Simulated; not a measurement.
## NbP (I4_1md) as a reference phase

Aim: the relaxed structure and energy per atom of NbP (I4_1md), a reference for formation energies.

Calculated with an electronic-structure code; plane-wave PAW DFT, PBEsol; relaxation of a reference phase for chemical potentials; PAW set soft_1.

## 1. Set-up

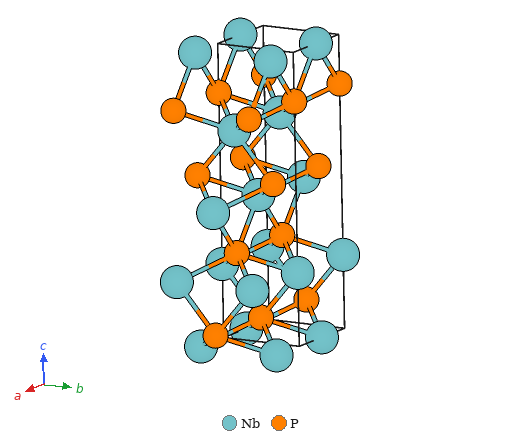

The cell as given, slightly off an axis (niobium teal, phosphorus orange). 2×1×1 cells are drawn. This picture shows the conventional cell, with its axes. Some periodic images of atoms are drawn too.

## 2. Reference phase

Cell and atoms are relaxed together, until forces and stress fall under their thresholds.

Input file pbesol/input.yaml:

```yaml
crystal:
  lattice:
    - [-1.6749233, 1.6749233, 5.7401082]
    - [1.6749233, -1.6749233, 5.7401082]
    - [1.6749233, 1.6749233, -5.7401082]
  atoms:
    - { symbol: Nb, position: [0.4998808, 0.4998808, 0.0] }
    - { symbol: Nb, position: [0.2498808, 0.7498808, 0.5] }
    - { symbol: P, position: [0.08274777, 0.08274777, 0.0] }
    - { symbol: P, position: [0.83274777, 0.33274777, 0.5] }
basis:
  ecutwfc: 420
  xc_grid: 2
hamiltonian:
  xc: pbesol
  pseudopotentials: { kind: paw, paw: { folder: soft_1 }, xc_functional: pbe }
kpoints:
  mp_grid: { grid: [16, 16, 16] }
scf:
  occupations: { method: fermi_dirac, width: 0.05 }
  max_iter: 150
output:
  forces: true
  stress: true
relax:
  f_tol: 0.01
  max_steps: 60
  cell: {}
checkpoint:
  write: "../pbesol.run"
  compress: false
  write_wavefunctions: false
  write_every: 100000
```

Command:

```console
$ dft run input.yaml --threads 4 --pin off --max-ram 7536MiB --backend cpu --events-out ev --progress --plain --runs-dir out
```

Numbers of over 12 decimals in the logs are rounded to 6 here.

The program printed:

```text
[... repeated set-up lines and file paths are left out, and long positions are rounded to six places ...]
basis.fft_grid_basis auto: the FFT boxes are laid along the combinations [[1, 0, 1], [0, 1, 1], [0, 0, 1]] of the cell's own vectors, 3.350, 3.350 and 6.210 Å long. The dense box has 24×24×45 points. [...]
Engine: dft, aarch64-unknown-linux-gnu
Pseudopotentials: kind: paw
Pseudopotential: Nb, paw, valence charge 13, recommended cutoff 420 eV (normal), soft_1/Nb.paw
Pseudopotential: P, paw, valence charge 5, recommended cutoff 420 eV (normal), soft_1/P.paw
Functional definition: PBEsol
  exchange = pbesol_x
  correlation = pbesol_c
Crystal: 4 atoms, lattice volume = 64.412 Å³
Basis set: ecut = 420 eV, 1231 PW (Γ), FFT grids on a1+a3, a2+a3, a3, exchange–correlation on 48×48×90 points (8 copies of the dense FFT grid, shifted against one another)
Bands: 22, of which v1, the nominal top of the filled ones, is band 18 counted from 1 (17 counted from 0)
Symmetry: 8 space group operations
Space group: I41md (ITA 109), of the structure as read, at distance tolerance 4.0e-5 Å
k-points: 349 of 4096 (time reversal used)
Non-local potential: Nb, projectors of the file, l = 0: 3, l = 1: 2, l = 2: 2, l = 3: 1
Non-local potential: P, projectors of the file, l = 0: 2, l = 1: 2, l = 2: 1
PAW form: soft (Blöchl's): semilocal exchange-correlation on the pseudo side does not see the compensation charge
PAW frozen core: Nb, regenerated for the run's functional, and the local potential with it (the file was generated under x = pbe(κ = 0.804, μ = 0.219515), c = pbe(β = 0.066725))
PAW frozen core: P, regenerated for the run's functional, and the local potential with it (the file was generated under x = pbe(κ = 0.804, μ = 0.219515), c = pbe(β = 0.066725))
PAW one-centre angular grid: Nb, 590 points (default); XC on 64 Gauss nodes
PAW one-centre angular grid: P, 110 points (default); XC on 64 Gauss nodes
Initial density: superposition of atomic densities (chi_scale 0.1, normalization cell, long waves kept (reshape's long-wave potential 0.00 eV rms))
Initial wavefunctions: pseudopotential atomic-orbital guess
Functional: x = pbesol(κ = 0.804, μ = 0.123457), c = pbesol(β = 0.046)
SCF iter   1: F=—  HF=-10476.825178 eV  |F-HF|=—  |Δ(HF+E_count)|=         —  Δρ=7.03e-2  dr2=4.77e0  ethr=3.10e-3  ⟨swp⟩=6.2  Hψ=41853  notcnv=0
preconditioner: auto → Kerker (q_TF=auto, 2.476 Å⁻¹)  [metal: Δε(μ)=0.012 eV  Ē_g=7.140 eV  σ=0.050 eV  W_gap=0.06  n_scr=12 (ndim 8)  ℏωp=20.7 eV  f_vac=0.000  D(μ)=0.30/eV (n_scr^D=0)]
SCF iter   2: F=—  HF=-10475.616362 eV  |F-HF|=—  |Δ(HF+E_count)|=    1.21e0  Δρ=3.18e-2  dr2=6.96e-1  ethr=3.10e-3  ⟨swp⟩=3.2  Hψ=17436  notcnv=0
SCF iter   3: F=—  HF=-10475.432062 eV  |F-HF|=—  |Δ(HF+E_count)|=   1.84e-1  Δρ=9.38e-3  dr2=3.82e-2  ethr=1.93e-3  ⟨swp⟩=2.4  Hψ=12005  notcnv=0
SCF iter   4: F=—  HF=-10475.425827 eV  |F-HF|=—  |Δ(HF+E_count)|=   6.24e-3  Δρ=1.54e-3  dr2=1.81e-3  ethr=1.06e-4  ⟨swp⟩=2.3  Hψ=13913  notcnv=0
SCF iter   5: F=—  HF=-10475.425505 eV  |F-HF|=—  |Δ(HF+E_count)|=   3.23e-4  Δρ=4.20e-4  dr2=1.85e-4  ethr=5.04e-6  ⟨swp⟩=2.3  Hψ=12549  notcnv=0
SCF iter   6: F=—  HF=-10475.425460 eV  |F-HF|=—  |Δ(HF+E_count)|=   4.43e-5  Δρ=4.89e-5  dr2=2.42e-6  ethr=5.13e-7  ⟨swp⟩=2.0  Hψ=10442  notcnv=0
SCF iter   7: F=—  HF=-10475.425452 eV  |F-HF|=—  |Δ(HF+E_count)|=   8.06e-6  Δρ=9.66e-6  dr2=9.41e-8  ethr=2.78e-10  ⟨swp⟩=3.1  Hψ=32673  notcnv=0
SCF iter   8: F=-10475.425452 eV  HF=-10475.425452 eV  |F-HF|=1.23e-9  |Δ(HF+E_count)|=   1.88e-8  Δρ=1.39e-6  dr2=2.01e-9  ethr=2.61e-10  ⟨swp⟩=3.0  Hψ=26707  notcnv=0
SCF 1 converged in 8 iterations: F = -10475.425452 eV  dr2 = 2.01e-9
  greatest PAW one-centre occupation: 0.997 electrons in one spin orbital (limit 2), on the Nb atom at site 0 (counted from 0), in its partial waves of l = 0
relax step   1: F+E_penalty+E_count = -10475.42545217 eV  Δ(F+E_penalty+E_count) = +0.000e0 eV  max|allowed force component| = 1.614e-2 eV/Å  Δτ_max = 0.0000 Å  P = -6.402 GPa  Ω = 64.412 Å³  (8 SCF iters, dr2 threshold 1.00e-7 eV, accepted)
[... the SCF cycles and remarks between the steps are left out from here to the last step ...]
relax step   2: F+E_penalty+E_count = -10475.44594197 eV  Δ(F+E_penalty+E_count) = -2.049e-2 eV  max|allowed force component| = 1.205e-2 eV/Å  Δτ_max = 0.0082 Å  P = +5.009 GPa  Ω = 60.720 Å³  energy of the carried Pulay correction = +2.875e-4 eV  (5 SCF iters, dr2 threshold 4.00e-7 eV, accepted)
relax step   3: F+E_penalty+E_count = -10475.47080837 eV  Δ(F+E_penalty+E_count) = -2.487e-2 eV  max|allowed force component| = 1.210e-3 eV/Å  Δτ_max = 0.0052 Å  P = -0.229 GPa  Ω = 62.310 Å³  energy of the carried Pulay correction = +1.616e-4 eV  (6 SCF iters, dr2 threshold 4.00e-7 eV, accepted)
relax step   4: F+E_penalty+E_count = -10475.47091551 eV  Δ(F+E_penalty+E_count) = -1.071e-4 eV  max|allowed force component| = 1.295e-3 eV/Å  Δτ_max = 0.0005 Å  P = -0.009 GPa  Ω = 62.233 Å³  energy of the carried Pulay correction = +1.677e-4 eV  (6 SCF iters, dr2 threshold 3.55e-7 eV, accepted)
Initial wavefunctions: pseudopotential atomic-orbital guess (no wavefunctions were taken with the density)
iter 1 solved again at ethr=2.33e-8 eV; its pass at ethr=3.10e-3 eV (dr2=8.40e-6 eV) is discarded
SCF iter   1: F=—  HF=-10475.470766 eV  |F-HF|=—  |Δ(HF+E_count)|=         —  Δρ=2.79e-5  dr2=6.02e-8  ethr=2.33e-8  ⟨swp⟩=3.3  Hψ=63349  notcnv=0
SCF iter   2: F=—  HF=-10475.470758 eV  |F-HF|=—  |Δ(HF+E_count)|=   8.09e-6  Δρ=1.47e-5  dr2=1.62e-8  ethr=1.67e-10  ⟨swp⟩=2.5  Hψ=12922  notcnv=0
SCF iter   3: F=—  HF=-10475.470758 eV  |F-HF|=—  |Δ(HF+E_count)|=   1.60e-8  Δρ=5.35e-7  dr2=5.29e-11  ethr=4.51e-11  ⟨swp⟩=2.3  Hψ=11356  notcnv=0
iter 4 did not close the SCF: its close was put off for the readings that it lacked (scf_convergence_deferred on its scf_iter line)
SCF iter   4: F=-10475.470758 eV  HF=-10475.470758 eV  |F-HF|=1.82e-12  |Δ(HF+E_count)|=  4.37e-11  Δρ=8.97e-8  dr2=3.88e-12  ethr=1.00e-12  ⟨swp⟩=1.1  Hψ=7877  notcnv=0
iter 5 did not close the SCF: its close was put off for the readings that it lacked (scf_convergence_deferred on its scf_iter line)
SCF iter   5: F=-10475.470758 eV  HF=-10475.470758 eV  |F-HF|=0.00e0  |Δ(HF+E_count)|=  1.82e-12  Δρ=1.61e-8  dr2=9.07e-14  ethr=1.00e-12  ⟨swp⟩=1.0  Hψ=7678  notcnv=0
iter 6 did not close the SCF: its close was put off for the readings that it lacked (scf_convergence_deferred on its scf_iter line)
SCF iter   6: F=-10475.470758 eV  HF=-10475.470758 eV  |F-HF|=1.82e-12  |Δ(HF+E_count)|=  1.82e-12  Δρ=3.38e-9  dr2=7.41e-15  ethr=1.00e-12  ⟨swp⟩=1.0  Hψ=7678  notcnv=0
iter 7 did not close the SCF: its close was put off for the readings that it lacked (scf_convergence_deferred on its scf_iter line)
SCF iter   7: F=-10475.470758 eV  HF=-10475.470758 eV  |F-HF|=1.82e-12  |Δ(HF+E_count)|=  1.82e-12  Δρ=7.22e-10  dr2=4.22e-16  ethr=1.00e-12  ⟨swp⟩=1.0  Hψ=7678  notcnv=0
SCF iter   8: F=-10475.470758 eV  HF=-10475.470758 eV  |F-HF|=0.00e0  |Δ(HF+E_count)|=  1.82e-12  Δρ=2.40e-10  dr2=4.94e-17  ethr=1.00e-12  ⟨swp⟩=1.0  Hψ=16752  notcnv=0
SCF 5 converged in 8 iterations: F = -10475.470758 eV  dr2 = 4.94e-17
relax step   5: F+E_penalty+E_count = -10475.47075827 eV  Δ(F+E_penalty+E_count) = +1.572e-4 eV  max|allowed force component| = 1.289e-3 eV/Å  Δτ_max = 0.0000 Å  P = -0.010 GPa  Ω = 62.233 Å³  stress off target by 2.56e-2 GPa  SCF on the basis re-selected at this cell (its energy is not comparable with the rows above)  (8 SCF iters)
basis re-selected at this cell: Δ(F+E_penalty+E_count) = +1.572e-4 eV, ΔP = -0.001 GPa vs the last step (what re-selecting the basis moved, of the pressure what is left beyond the Pulay correction that the steps carried, after the strain that the cell walked [...]
SCF converged after 8 iterations
Free energy (F): -10475.470758 eV
Harris-Foulkes:  -10475.470758 eV  (|F-HF|=0.00e0)
Internal energy: -10475.466580 eV  (E = F + TS)
E sigma→0 (E₀):  -10475.468669 eV
Entropy (-TS):   -0.004178 eV (-1.044 meV/atom)
Fermi energy:    15.350045 eV
--- Per-component energies (eV) ---
  E_band       = -128.166006
  E_kinetic    = 890.656044
  E_local      = -1588.624900  (includes V_loc(G=0)·N_el)
  E_nonlocal   = 255.889467
  E_hartree    = 547.342395
  E_xc         = -478.338571
  E_vxc        = -528.582882  (∫ρ·V_xc dr)
  E_paw        = -7138.949160  (= ΣΔE_a)
  E_vpaw       = -252.188609  (= ΣTr[D̂ρ^β])
  E_aug_tail   = 0.000085  (compensation charges beyond the density's cutoff)
  E_ewald      = -2963.911551
  E_core_change = 0.469611  (= ΣΔE_core)
  E_smearing   = -0.004178  (= −TS)
  E_closure    = 0.000000  (closes the sum)
  Σ components = -10475.470758   (vs F -10475.470758, Δ=0.00e0)
--- Forces (eV/Å), atoms counted from 1 ---
  atom   1  Nb    -0.00000000     0.00000000    -0.00128875
  atom   2  Nb     0.00000000     0.00000000    -0.00128875
  atom   3  P     -0.00000000    -0.00000000     0.00128874
  atom   4  P      0.00000000     0.00000000     0.00128874
  max |Σ_I F_I| component: 2.49e-8 eV/Å
--- Stress (GPa, compression-positive) ---
       -0.002231      -0.000000      -0.000000
       -0.000000      -0.002231       0.000000
       -0.000000       0.000000      -0.025627
  P = ⅓ Tr σ = -0.0100 GPa (-0.100 kbar)
--- Relaxed structure (4 steps of the walk, 4 accepted, 1 SCFs on fresh bases) ---
  F+E_penalty+E_count = -10475.47075827 eV   max|allowed force component| = 1.289e-3 eV/Å   (the final SCF, on the basis selected at the relaxed cell)
  cell:  # Å, volume = 62.2329 Å³
    - [-1.660213, 1.660213, 5.644591]
    - [1.660213, -1.660213, 5.644591]
    - [1.660213, 1.660213, -5.644591]
  atoms:
    - { symbol: Nb, position: [0.500191, 0.500191, 0] }
    - { symbol: Nb, position: [0.250191, 0.750191, 0.500000] }
    - { symbol: P, position: [0.082437, 0.082437, 0] }
    - { symbol: P, position: [0.832437, 0.332437, 0.500000] }
```

It took 2 min on 4 threads of Arm Neoverse N1, shared host; peak memory 0.76 GiB; 7 min of CPU time.

Relaxation path:

```
step  energy less that of the first step (eV)  largest force component (eV/Å)  pressure (GPa)  volume (Å³)
   1                                   0.0000                          0.0161           -6.40        64.41
   2                                  -0.0205                          0.0121            5.01        60.72
   3                                  -0.0454                          0.0012           -0.23        62.31
   4                                  -0.0455                          0.0013           -0.01        62.23
  5*                                  -0.0453                          0.0013           -0.01        62.23
```

Relaxation steps marked * repeat the geometry before them on a plane-wave basis chosen anew for their cell, so energy and pressure can jump there.

The run keeps the 8 symmetry operations that it works with, so distortions that break them were not tested.

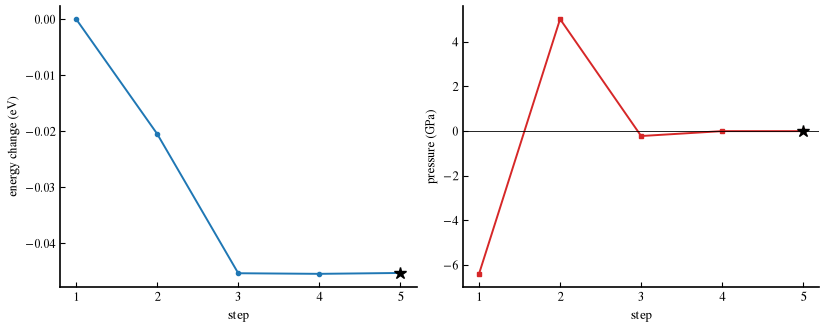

Energy and pressure along the relaxation. Stars mark steps on a basis chosen anew.

```
conventional cell, symmetrised  before   after  change
                         a (Å)   3.350   3.320  -0.9 %
                         b (Å)   3.350   3.320  -0.9 %
                         c (Å)  11.480  11.289  -1.7 %
              volume (Å³/atom)   16.10   15.56  -3.4 %
```

Final coordinates:

```xyz
4
Lattice="-1.6602 1.6602 5.6446 1.6602 -1.6602 5.6446 1.6602 1.6602 -5.6446" Properties=species:S:1:pos:R:3 pbc="T T T"
Nb    0.0000    0.0000    5.6468
Nb    1.6602    0.0000    2.8245
P     0.0000    0.0000    0.9306
P     0.0000    1.6602    3.7529
```

This step gave:

```yaml
energy_per_atom_on_the_program_s_zero: -2618.8672 eV
```

The relaxation ends with a largest force component of 0.0013 eV/Å and a pressure of -0.01 GPa.

## 3. What came out

```
formation energy from Nb (bcc) and P (black phosphorus) : -1.107 eV/atom
volume per atom, start and end                          : 16.10 and 15.56 Å³
cell vectors at the end, lengths                        : 6.113, 6.113, 6.113 Å
```

The cell shrank by 3.4 % in volume. The energy per atom is on the program's own zero and has a meaning only in differences between runs alike.

[Logs are printed without paths, hosts, clocks, repeated set-up lines and the standing remarks that a program may print on its own settings, such as how far it seeks lower states.]

[Elemental Th, Pa, Ac and Ra were run at their measured lattice, without relaxation.]

[Hosts, paths, dates, database ids (printed as entryN), source tags and the programs' standing remarks are cut or masked in the printed files.]
